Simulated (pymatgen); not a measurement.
# Replacing Ni by Co in BaNd₂NiO₅: what the powder lines tell

BaNd₂NiO₅, orthorhombic, space group Immm (No. 71), a = 3.829 Å, b = 5.932 Å and c = 11.649 Å. Kinematic patterns for neutrons of 1 Å, with 50 % of the Ni atoms replaced at random by Co. Each pattern is scaled to its strongest line.

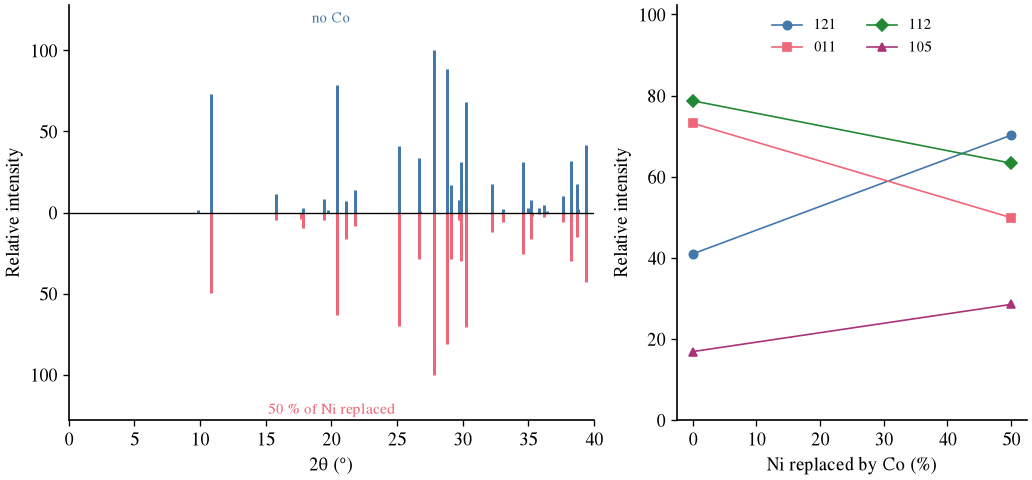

(121) at 25.13° changes most, from 41 % of the strongest line to 70 %. For neutrons Ni has a scattering length of 10.3 fm and Co one of 2.5 fm, so the site's average goes to 6.4 fm. The cell was kept fixed, so the lines stay where they are; in a real solid solution the lattice constants would change too and shift them.

Values given without a source come from calculations.

Wall times of the underlying runs (pymatgen, neutron powder pattern, BaNd2NiO5): 2 runs, 1.2 s each, on 1 thread of Arm Neoverse V2, shared host.
